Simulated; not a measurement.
# Preparing VClO (Pmmn) as a host crystal, part 4 of 4

Aim: the runs on the perfect crystal VClO (Pmmn) that a defect calculation needs first.

Plane-wave PAW DFT, PBEsol+U; relaxation of the host's cell and atoms; PAW set soft_1 (the session's first sound run).

So far. Step 3 (Dielectric tensors of the host): The principal values of the electronic dielectric tensor are 3.24, 3.97 and 4.61. The principal values of the static dielectric tensor are 3.93, 9.05 and 9.13.

**5. Defect free supercell relaxed from displaced atoms**

This step: plane-wave PAW DFT, PBEsol+U; relaxation of the defect-free supercell from random displacements, a test of the host's stability; PAW set soft_1.

pristine.rattled/input.yaml reads:

```yaml
crystal:
  lattice:
    - [6.6569483592, 7.5653300701, 0.0]
    - [-6.6569483592, 7.5653300701, 0.0]
    - [0.0, 0.0, 8.348612902]
  atoms:
    - { symbol: V, position: [0.125, 0.375, 0.1098370989], spin: 2.0 }
    - { symbol: V, position: [0.375, 0.125, 0.1098370989], spin: 2.0 }
    - { symbol: V, position: [0.125, 0.125, 0.890162903], spin: -2.0 }
    - { symbol: V, position: [0.375, 0.375, 0.890162903], spin: -2.0 }
    - { symbol: Cl, position: [0.0, 0.25, 0.6863945751] }
    - { symbol: Cl, position: [0.25, 0.0, 0.6863945751] }
    - { symbol: Cl, position: [0.0, 0.0, 0.313605385] }
    - { symbol: Cl, position: [0.25, 0.25, 0.313605385] }
    - { symbol: O, position: [0.0, 0.0, 0.9592431229] }
    - { symbol: O, position: [0.25, 0.25, 0.9592431229] }
    - { symbol: O, position: [0.0, 0.25, 0.0407569152] }
    - { symbol: O, position: [0.25, 0.0, 0.0407569152] }
    - { symbol: V, position: [0.125, 0.875, 0.1098370989], spin: 2.0 }
    - { symbol: V, position: [0.375, 0.625, 0.1098370989], spin: 2.0 }
    - { symbol: V, position: [0.125, 0.625, 0.890162903], spin: -2.0 }
    - { symbol: V, position: [0.375, 0.875, 0.890162903], spin: -2.0 }
    - { symbol: Cl, position: [0.0, 0.75, 0.6863945751] }
    - { symbol: Cl, position: [0.25, 0.5, 0.6863945751] }
    - { symbol: Cl, position: [0.0, 0.5, 0.313605385] }
    - { symbol: Cl, position: [0.25, 0.75, 0.313605385] }
    - { symbol: O, position: [0.0, 0.5, 0.9592431229] }
    - { symbol: O, position: [0.25, 0.75, 0.9592431229] }
    - { symbol: O, position: [0.0, 0.75, 0.0407569152] }
    - { symbol: O, position: [0.25, 0.5, 0.0407569152] }
    - { symbol: V, position: [0.625, 0.375, 0.1098370989], spin: 2.0 }
    - { symbol: V, position: [0.875, 0.125, 0.1098370989], spin: 2.0 }
    - { symbol: V, position: [0.625, 0.125, 0.890162903], spin: -2.0 }
    - { symbol: V, position: [0.875, 0.375, 0.890162903], spin: -2.0 }
    - { symbol: Cl, position: [0.5, 0.25, 0.6863945751] }
    - { symbol: Cl, position: [0.75, 0.0, 0.6863945751] }
    - { symbol: Cl, position: [0.5, 0.0, 0.313605385] }
    - { symbol: Cl, position: [0.75, 0.25, 0.313605385] }
    - { symbol: O, position: [0.5, 0.0, 0.9592431229] }
    - { symbol: O, position: [0.75, 0.25, 0.9592431229] }
    - { symbol: O, position: [0.5, 0.25, 0.0407569152] }
    - { symbol: O, position: [0.75, 0.0, 0.0407569152] }
    - { symbol: V, position: [0.625, 0.875, 0.1098370989], spin: 2.0 }
    - { symbol: V, position: [0.875, 0.625, 0.1098370989], spin: 2.0 }
    - { symbol: V, position: [0.625, 0.625, 0.890162903], spin: -2.0 }
    - { symbol: V, position: [0.875, 0.875, 0.890162903], spin: -2.0 }
    - { symbol: Cl, position: [0.5, 0.75, 0.6863945751] }
    - { symbol: Cl, position: [0.75, 0.5, 0.6863945751] }
    - { symbol: Cl, position: [0.5, 0.5, 0.313605385] }
    - { symbol: Cl, position: [0.75, 0.75, 0.313605385] }
    - { symbol: O, position: [0.5, 0.5, 0.9592431229] }
    - { symbol: O, position: [0.75, 0.75, 0.9592431229] }
    - { symbol: O, position: [0.5, 0.75, 0.0407569152] }
    - { symbol: O, position: [0.75, 0.5, 0.0407569152] }
magnetization:
  spin_polarized: true
  initial_magnetization: 0
  spin_locking: { lock_magnetization: hard }
basis:
  ecutwfc: 420
  xc_grid: 2
hamiltonian:
  xc: pbesol
  hubbard:
    sites: [{ species: V, l: d, u_eff: 4.0 }]
    projectors: ortho-atomic
  pseudopotentials: { kind: paw, paw: { folder: soft_1 }, xc_functional: pbe }
kpoints:
  mp_grid: { grid: [1, 1, 1] }
scf:
  occupations: { method: fermi_dirac, width: 0.01 }
  max_iter: 100
  lower_state_search: "off"
output:
  forces: true
relax:
  f_tol: 0.015
  max_steps: 120
  random_displacement: { amplitude: 0.06, seed: 5475 }
checkpoint:
  write: "../pristine.rattled.run"
  compress: false
  write_wavefunctions: false
  write_every: 100000
```

Run with:

```bash
dft run input.yaml --threads 4 --pin off --max-ram 9420MiB --backend cpu --events-out ev --progress --plain --runs-dir out
```

Numbers of over 12 decimals in the logs are rounded to 6 here.

The program printed:

```text
[...]
Crystal: 48 atoms, lattice volume = 840.906 Å³
Basis set: ecut = 420 eV, 16437 PW (Γ), exchange–correlation on 144×144×120 points (8 copies of the dense FFT grid, shifted against one another)
Bands: 256, of which v1, the nominal top of the filled ones, is band 208 counted from 1 (207 counted from 0)
Symmetry: 1 space group operations
k-points: 1
[...]
Starting moments: Σ|m| = 32 μB on 16 of 48 sites
[...]
SCF iter   1: F=—  HF=-72170.604986 eV  |F-HF|=—  |Δ(HF+E_count)|=         —  Δρ=1.19e-1 (↑1.17e-1 ↓1.19e-1)  dr2=1.12e3  dr2_m=1.90e1  M=0.000 μB ∫|m|=59.516 μB  β_m=0.30  ethr=3.10e-3  ⟨swp⟩=7.0  Hψ=1836  notcnv=0  defer=54
[...]
SCF iter  33: F=-72117.685062 eV  HF=-72117.685063 eV  |F-HF|=1.21e-6  |Δ(HF+E_count)|=   2.71e-6  Δρ=1.27e-5 (↑9.59e-6 ↓1.27e-5)  dr2=2.57e-6  dr2_m=2.16e-7  M=0.000 μB ∫|m|=33.354 μB  ethr=1.35e-9  ⟨swp⟩=4.0  Hψ=1556  notcnv=0
SCF 1 converged in 33 iterations: F = -72117.685062 eV  dr2 = 2.57e-6
[...]
relax step   1: F+E_penalty+E_count = -72117.68506221 eV  Δ(F+E_penalty+E_count) = +0.000e0 eV  max|allowed force component| = 1.422e0 eV/Å  Δτ_max = 0.0000 Å  (33 SCF iters, dr2 threshold 5.63e-6 eV, accepted)
[...]
relax step   2: F+E_penalty+E_count = -72118.38816068 eV  Δ(F+E_penalty+E_count) = -7.031e-1 eV  max|allowed force component| = 8.795e-1 eV/Å  Δτ_max = 0.0729 Å  (13 SCF iters, dr2 threshold 1.00e-4 eV, accepted)
relax step   3: F+E_penalty+E_count = -72118.67076326 eV  Δ(F+E_penalty+E_count) = -2.826e-1 eV  max|allowed force component| = 5.762e-2 eV/Å  Δτ_max = 0.0617 Å  (12 SCF iters, dr2 threshold 4.83e-5 eV, accepted)
SCF iter   1: F=—  HF=-72118.670239 eV  |F-HF|=—  |Δ(HF+E_count)|=         —  Δρ=4.76e-4 (↑4.61e-4 ↓4.76e-4)  dr2=1.38e-3  dr2_m=8.19e-4  M=0.000 μB ∫|m|=33.453 μB  β_m=0.30  ethr=1.13e-5  ⟨swp⟩=3.0  Hψ=911  notcnv=0  defer=84
[...]
SCF iter  12: F=-72118.672493 eV  HF=-72118.672493 eV  |F-HF|=3.29e-8  |Δ(HF+E_count)|=   3.70e-7  Δρ=2.26e-6 (↑2.26e-6 ↓1.86e-6)  dr2=9.16e-8  dr2_m=8.50e-9  M=0.000 μB ∫|m|=33.454 μB  ethr=2.40e-11  ⟨swp⟩=3.0  Hψ=1864  notcnv=0
SCF 4 converged in 12 iterations: F = -72118.672493 eV  dr2 = 9.16e-8
relax step   4: F+E_penalty+E_count = -72118.67249283 eV  Δ(F+E_penalty+E_count) = -1.730e-3 eV  max|allowed force component| = 3.161e-3 eV/Å  Δτ_max = 0.0152 Å  (12 SCF iters, accepted)
SCF converged after 12 iterations
[...]
Magnetization: 0.0000 μB (208.0000 up, 208.0000 down)
Absolute magnetization: 33.5274 μB (∫|ρ↑−ρ↓|, with the PAW one-centre terms)
[...]
Per-site moments (μB) at R_I (Å): [(1.529190, 0.815465), (1.529206, 0.815486), (-1.529088, 0.815412), [... 45 left out ...]
Free energy (F): -72118.672493 eV
[...]
Internal energy: -72118.672493 eV  (E = F + TS)
E sigma→0 (E₀):  -72118.672493 eV
Fermi energy:    6.232129 (↑ 6.232050, ↓ 6.232208) eV
[...]
--- Forces (eV/Å), atoms counted from 1 ---
  atom   1  V     -0.00189581     0.00111385    -0.00026032
  atom   2  V      0.00078352    -0.00136094     0.00067886
  atom   3  V      0.00124145    -0.00315996    -0.00162595
  atom   4  V      0.00205045    -0.00083522    -0.00138716
  atom   5  Cl     0.00149345    -0.00098671     0.00077977
  atom   6  Cl     0.00020947     0.00195120     0.00099484
  atom   7  Cl     0.00064682    -0.00030589    -0.00027623
  atom   8  Cl     0.00059786     0.00092587    -0.00118890
  atom   9  O     -0.00121907    -0.00006826     0.00000037
  atom  10  O     -0.00054953     0.00149789     0.00073597
  atom  11  O     -0.00132670     0.00065965     0.00133681
  atom  12  O     -0.00068617     0.00067817    -0.00163990
  atom  13  V     -0.00059273     0.00024532     0.00141629
  atom  14  V     -0.00045373     0.00184411     0.00001483
  atom  15  V     -0.00111996     0.00013717     0.00004710
  atom  16  V      0.00038535     0.00049673    -0.00011357
  atom  17  Cl     0.00060669     0.00120744    -0.00000283
  atom  18  Cl     0.00015546     0.00116259     0.00170833
  atom  19  Cl     0.00118967    -0.00045918    -0.00105149
  atom  20  Cl    -0.00168840     0.00101170    -0.00035963
  atom  21  O     -0.00071166    -0.00170787     0.00023484
  atom  22  O      0.00115199     0.00012144     0.00048337
  atom  23  O      0.00147467    -0.00183230     0.00221949
  atom  24  O      0.00028260    -0.00081123     0.00157798
  atom  25  V     -0.00103431     0.00025172    -0.00074136
  atom  26  V      0.00076329     0.00098260    -0.00038936
  atom  27  V      0.00035777    -0.00310047    -0.00082298
  atom  28  V      0.00003606    -0.00003577     0.00091813
  atom  29  Cl    -0.00109577     0.00100686     0.00084869
  atom  30  Cl     0.00142398    -0.00086535    -0.00030969
  atom  31  Cl    -0.00055502    -0.00019687    -0.00050558
  atom  32  Cl     0.00127820    -0.00088999    -0.00013724
  atom  33  O     -0.00002723     0.00110150    -0.00019254
  atom  34  O     -0.00036774     0.00045948    -0.00121480
  atom  35  O     -0.00138386     0.00144217     0.00088895
  atom  36  O     -0.00040909     0.00052245     0.00007518
  atom  37  V      0.00027247     0.00100092     0.00011507
  atom  38  V     -0.00184767     0.00215599     0.00025862
  atom  39  V      0.00085239     0.00222037    -0.00016995
  atom  40  V     -0.00313994    -0.00043797    -0.00156966
  atom  41  Cl    -0.00083790    -0.00017819    -0.00009396
  atom  42  Cl    -0.00089025     0.00010936     0.00121214
  atom  43  Cl    -0.00017393    -0.00007363    -0.00064942
  atom  44  Cl     0.00031636    -0.00043051    -0.00032667
  atom  45  O      0.00127363    -0.00114203    -0.00078486
  atom  46  O      0.00020888    -0.00084529    -0.00026356
  atom  47  O      0.00112590    -0.00274497    -0.00151186
  atom  48  O      0.00189166    -0.00178168     0.00106790
  max |Σ_I F_I| component: 6.36e-5 eV/Å
Occupation matrices written to <dir>
--- Relaxed structure (4 steps of the walk, 4 accepted, 0 SCFs on fresh bases) ---
  F+E_penalty+E_count = -72118.67249283 eV   max|allowed force component| = 3.161e-3 eV/Å
  atoms:
    - { symbol: V, position: [0.125238, 0.374333, 0.110055] }
    - { symbol: V, position: [0.375249, 0.124363, 0.110062] }
    - { symbol: V, position: [0.125245, 0.124365, 0.890624] }
    - { symbol: V, position: [0.375232, 0.374363, 0.890600] }
    - { symbol: Cl, position: [0.000325, 0.249476, 0.686757] }
    - { symbol: Cl, position: [0.250044, -0.000819, 0.686766] }
    - { symbol: Cl, position: [0.000246, -0.000635, 0.313899] }
    - { symbol: Cl, position: [0.250167, 0.249308, 0.313921] }
    - { symbol: O, position: [0.000255, -0.000652, 0.959551] }
    - { symbol: O, position: [0.250253, 0.249335, 0.959543] }
    - { symbol: O, position: [0.000246, 0.249344, 0.041095] }
    - { symbol: O, position: [0.250249, -0.000656, 0.041168] }
    - { symbol: V, position: [0.125236, 0.874338, 0.110039] }
    - { symbol: V, position: [0.375213, 0.624342, 0.110043] }
    - { symbol: V, position: [0.125233, 0.624336, 0.890559] }
    - { symbol: V, position: [0.375222, 0.874363, 0.890629] }
    - { symbol: Cl, position: [7.869882755723312e-5, 0.749229, 0.686741] }
    - { symbol: Cl, position: [0.250203, 0.499307, 0.686706] }
    - { symbol: Cl, position: [0.000252, 0.499402, 0.313892] }
    - { symbol: Cl, position: [0.250161, 0.749241, 0.313895] }
    - { symbol: O, position: [0.000252, 0.499342, 0.959539] }
    - { symbol: O, position: [0.250222, 0.749347, 0.959514] }
    - { symbol: O, position: [0.000239, 0.749358, 0.041061] }
    - { symbol: O, position: [0.250233, 0.499343, 0.041070] }
    - { symbol: V, position: [0.625242, 0.374374, 0.110065] }
    - { symbol: V, position: [0.875238, 0.124355, 0.110073] }
    - { symbol: V, position: [0.625256, 0.124377, 0.890639] }
    - { symbol: V, position: [0.875235, 0.374366, 0.890586] }
    - { symbol: Cl, position: [0.500150, 0.249243, 0.686768] }
    - { symbol: Cl, position: [0.750337, -0.000495, 0.686795] }
    - { symbol: Cl, position: [0.500273, -0.000611, 0.313914] }
    - { symbol: Cl, position: [0.750304, 0.249469, 0.313908] }
    - { symbol: O, position: [0.500233, -0.000637, 0.959538] }
    - { symbol: O, position: [0.750247, 0.249369, 0.959580] }
    - { symbol: O, position: [0.500247, 0.249362, 0.041127] }
    - { symbol: O, position: [0.750249, -0.000643, 0.041142] }
    - { symbol: V, position: [0.625232, 0.874361, 0.110056] }
    - { symbol: V, position: [0.875241, 0.624348, 0.110032] }
    - { symbol: V, position: [0.625211, 0.624373, 0.890611] }
    - { symbol: V, position: [0.875253, 0.874350, 0.890617] }
    - { symbol: Cl, position: [0.500269, 0.749405, 0.686775] }
    - { symbol: Cl, position: [0.750161, 0.499295, 0.686749] }
    - { symbol: Cl, position: [0.500219, 0.499352, 0.313904] }
    - { symbol: Cl, position: [0.750266, 0.749385, 0.313885] }
    - { symbol: O, position: [0.500220, 0.499375, 0.959544] }
    - { symbol: O, position: [0.750226, 0.749370, 0.959535] }
    - { symbol: O, position: [0.500218, 0.749382, 0.041163] }
    - { symbol: O, position: [0.750222, 0.499392, 0.041090] }
```

Wall time 91 s (4 threads of Arm Neoverse V1, shared host); peak memory 1.5 GiB; 5.9 min of CPU time.

Step by step:

| step | energy less that of the first step (eV) | largest force component (eV/Å) |
| --- | --- | --- |
| 1 | 0.0000 | 1.4224 |
| 2 | -0.7031 | 0.8795 |
| 3 | -0.9857 | 0.0576 |
| 4 | -0.9874 | 0.0032 |

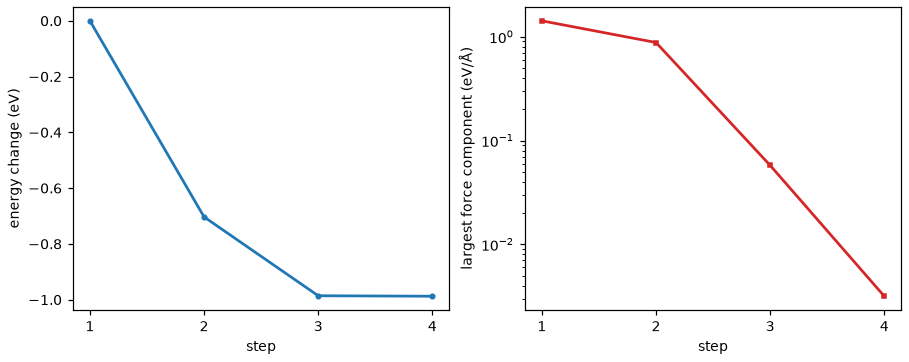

Energy and largest force along the relaxation.

The relaxation ends 21 meV an atom lower than the displaced start, with a largest force component of 0.0032 eV/Å.

**6. Host on a dense mesh**

This step: plane-wave PAW DFT, PBEsol+U; single point of the defect-free host, a test of the k-point sampling; PAW set soft_1.

System of this step: VClO (Pmmn). Symmetry: Pmmn, No. 59, orthorhombic system. Conventional cell: a = 3.328 Å, b = 3.783 Å, c = 8.349 Å, α = 90.00°, β = 90.00°, γ = 90.00°. Nearest to V lie 4 O at 1.98 to 2.09 Å and 2 Cl at 2.38 Å. Nearest to Cl lie 2 V at 2.38 Å. O has 4 V at 1.98 to 2.09 Å nearest. Farther neighbours and most contacts between anions are not listed.

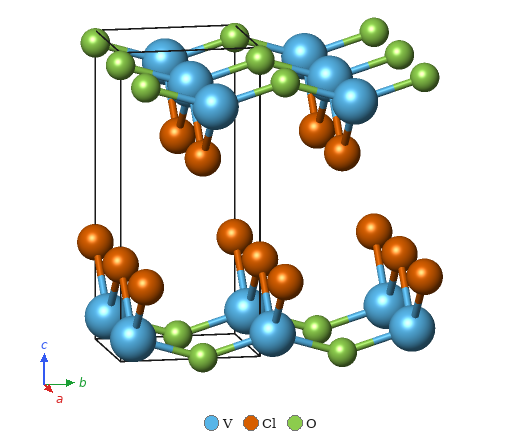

The cell of this step (vanadium blue, chlorine orange, oxygen green). 2×2×1 cells are drawn. Some periodic images of atoms are drawn too.

dense/input.yaml reads:

```yaml
crystal:
  lattice:
    - [3.3284741796, 0.0, 0.0]
    - [0.0, 3.782665035, 0.0]
    - [0.0, 0.0, 8.348612902]
  atoms:
    - { symbol: V, position: [0.5, 0.0, 0.1098370989], spin: 2.0 }
    - { symbol: V, position: [0.0, 0.5, 0.890162903], spin: -2.0 }
    - { symbol: Cl, position: [0.5, 0.5, 0.6863945751] }
    - { symbol: Cl, position: [0.0, 0.0, 0.313605385] }
    - { symbol: O, position: [0.0, 0.0, 0.9592431229] }
    - { symbol: O, position: [0.5, 0.5, 0.0407569152] }
magnetization:
  spin_polarized: true
  initial_magnetization: 0
  spin_locking: { lock_magnetization: hard }
basis:
  ecutwfc: 420
  xc_grid: 2
hamiltonian:
  xc: pbesol
  hubbard:
    sites: [{ species: V, l: d, u_eff: 4.0 }]
    projectors: ortho-atomic
  pseudopotentials: { kind: paw, paw: { folder: soft_1 }, xc_functional: pbe }
kpoints:
  mp_grid: { grid: [8, 7, 4] }
scf:
  occupations: { method: fermi_dirac, width: 0.01 }
  max_iter: 100
  lower_state_search: "off"
checkpoint:
  write: "../dense.run"
  compress: false
  write_wavefunctions: false
  write_every: 100000
```

The program printed:

```text
[...]
Crystal: 6 atoms, lattice volume = 105.113 Å³
Basis set: ecut = 420 eV, 2073 PW (Γ), exchange–correlation on 48×54×120 points (8 copies of the dense FFT grid, shifted against one another)
Bands: 32, of which v1, the nominal top of the filled ones, is band 26 counted from 1 (25 counted from 0)
Symmetry: 4 space group operations
[...]
k-points: 60 of 224 (time reversal used)
[...]
Starting moments: Σ|m| = 4 μB on 2 of 6 sites
[...]
SCF iter   1: F=—  HF=-9021.315314 eV  |F-HF|=—  |Δ(HF+E_count)|=         —  Δρ=1.17e-1 (↑1.17e-1 ↓1.17e-1)  dr2=1.39e2  dr2_m=2.27e0  M=0.000 μB ∫|m|=7.484 μB  β_m=0.30  ethr=3.10e-3  ⟨swp⟩=7.0  Hψ=16707  notcnv=0
[...]
spin=Collinear: Kerker preconditioning applied to the charge; magnetization (m = ρ↑ − ρ↓) channel mixes plain (no charge-response kernel on spin).
SCF iter   2: F=—  HF=-9014.219595 eV  |F-HF|=—  |Δ(HF+E_count)|=    7.10e0  Δρ=3.15e-2 (↑3.15e-2 ↓3.15e-2)  dr2=7.73e0  dr2_m=3.69e-1  M=0.000 μB ∫|m|=5.197 μB  β_m=0.30  ethr=3.10e-3  ⟨swp⟩=4.0  Hψ=9484  notcnv=0  defer=170
[...]
SCF iter  16: F=-9014.836322 eV  HF=-9014.836322 eV  |F-HF|=8.28e-9  |Δ(HF+E_count)|=   1.49e-8  Δρ=2.78e-6 (↑2.48e-6 ↓2.78e-6)  dr2=3.21e-8  dr2_m=2.17e-10  M=0.000 μB ∫|m|=4.178 μB  ethr=1.92e-10  ⟨swp⟩=2.7  Hψ=7629  notcnv=0
SCF 1 converged in 16 iterations: F = -9014.836322 eV  dr2 = 3.21e-8
[...]
SCF converged after 16 iterations
[...]
Magnetization: 0.0000 μB (26.0000 up, 26.0000 down)
Absolute magnetization: 4.1869 μB (∫|ρ↑−ρ↓|, with the PAW one-centre terms)
[...]
Per-site moments (μB) at R_I (Å): [(1.528378, 0.815640), (-1.528373, 0.815640), (0.015363, 0.981690), [... 3 left out ...]
Free energy (F): -9014.836322 eV
[...]
Internal energy: -9014.836322 eV  (E = F + TS)
E sigma→0 (E₀):  -9014.836322 eV
Fermi energy:    6.202813 (↑ 6.202776, ↓ 6.202849) eV
[...]
Occupation matrices written to <dir>
```

Wall time 16 s (4 threads); peak memory 0.63 GiB.

This step gave:

```
integral of the absolute spin density : 4.187 μB
site moments                          : 1.528, -1.528, 0.01536, -0.01536, 0.006413, -0.006413 μB
spin contamination                    : 2.020
```

**7. Defect free supercell at the zone centre**

System of this step: VClO (Pmmn). The cell holds 48 atoms: 16 V, 16 Cl and 16 O. Cell: a = 10.077 Å, b = 10.077 Å, c = 8.349 Å, α = 90.0°, β = 90.0°, γ = 82.7°.

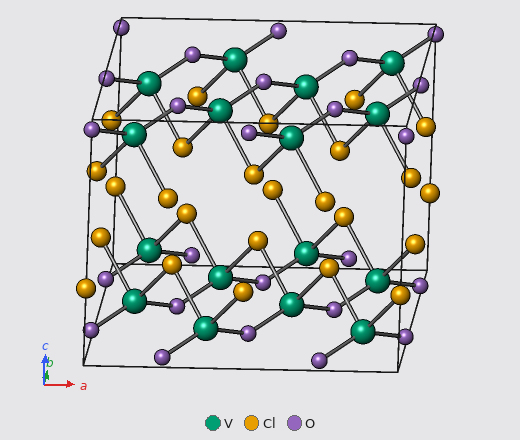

The cell of this step (vanadium teal, chlorine orange, oxygen purple). Bonds to atoms that aren't drawn are left out. Some periodic images of atoms are drawn too.

pristine.sampling_gamma/input.yaml, as its differences from pristine.rattled/input.yaml of step 5:

```diff
@@ -73,10 +73,4 @@
   lower_state_search: "off"
-output:
-  forces: true
-relax:
-  f_tol: 0.015
-  max_steps: 120
-  random_displacement: { amplitude: 0.06, seed: 5475 }
 checkpoint:
-  write: "../pristine.rattled.run"
+  write: "../pristine.sampling_gamma.run"
   compress: false
```

The program printed:

```text
[...]
Crystal: 48 atoms, lattice volume = 840.906 Å³
Basis set: ecut = 420 eV, 16437 PW (Γ), exchange–correlation on 144×144×120 points (8 copies of the dense FFT grid, shifted against one another)
Bands: 256, of which v1, the nominal top of the filled ones, is band 208 counted from 1 (207 counted from 0)
Symmetry: 32 space group operations
[...]
k-points: 1
[...]
Starting moments: Σ|m| = 32 μB on 16 of 48 sites
[...]
SCF iter   1: F=—  HF=-72170.307014 eV  |F-HF|=—  |Δ(HF+E_count)|=         —  Δρ=1.17e-1 (↑1.17e-1 ↓1.17e-1)  dr2=1.09e3  dr2_m=1.93e1  M=0.000 μB ∫|m|=59.830 μB  β_m=0.30  ethr=3.10e-3  ⟨swp⟩=7.0  Hψ=1864  notcnv=0  defer=45
[...]
SCF iter  15: F=-72118.672378 eV  HF=-72118.672378 eV  |F-HF|=6.49e-9  |Δ(HF+E_count)|=   3.55e-9  Δρ=4.23e-7 (↑3.71e-7 ↓4.23e-7)  dr2=6.55e-9  dr2_m=1.57e-10  M=0.000 μB ∫|m|=33.457 μB  ethr=2.40e-11  ⟨swp⟩=2.0  Hψ=808  notcnv=0
SCF 1 converged in 15 iterations: F = -72118.672378 eV  dr2 = 6.55e-9
[...]
SCF converged after 15 iterations
[...]
Magnetization: 0.0000 μB (208.0000 up, 208.0000 down)
Absolute magnetization: 33.5308 μB (∫|ρ↑−ρ↓|, with the PAW one-centre terms)
[...]
Per-site moments (μB) at R_I (Å): [(1.529519, 0.815640), (1.529519, 0.815640), (-1.529518873408, 0.815640), [... 45 left out ...]
Free energy (F): -72118.672378 eV
[...]
Internal energy: -72118.672378 eV  (E = F + TS)
E sigma→0 (E₀):  -72118.672378 eV
Fermi energy:    6.232391 (↑ 6.232388, ↓ 6.232393) eV
[...]
Occupation matrices written to <dir>
```

The job ended after 15 s (4 threads; peak memory 1.5 GiB).

Numbers from this step:

| Item | Value |
| --- | --- |
| integral of the absolute spin density | 33.53 μB |
| spin contamination | 16.16 |

**8. What came out**

* primitive cell vectors, lengths: 3.328, 3.783, 8.349 Å
* electronic dielectric constant: principal values (3.24, 3.97, 4.61)
* static dielectric constant: principal values (3.93, 9.05, 9.13)
* supercell relaxed in its symmetry less the displaced and relaxed one: 0.000 eV
* energy an atom at the zone centre alone less that on the dense mesh: 0.000 eV

Step 5: The energy fell by 0.987 eV from the randomly displaced start; the atoms end within 0.005 Å of the sites as typed, once the mean shift is taken out. The displaced cell ends within 0.01 eV of the symmetric one relaxed in its symmetry, so no lower structure shows in this supercell. The k-mesh can miss the band edges, so this gap is an upper bound at this level. All at zero temperature.

[Logs are printed without paths, hosts, clocks, repeated set-up lines and the standing remarks that a program may print on its own settings, such as how far it seeks lower states.]

[Hosts, paths, dates, database ids (printed as entryN), source tags and the programs' standing remarks are cut or masked in the printed files.]

[Runs of the host that timed out are not shown.]

[For some hosts the program warned that the k-mesh of the response run may be too coarse for force constants and the static dielectric constant; such warnings are not always shown.]
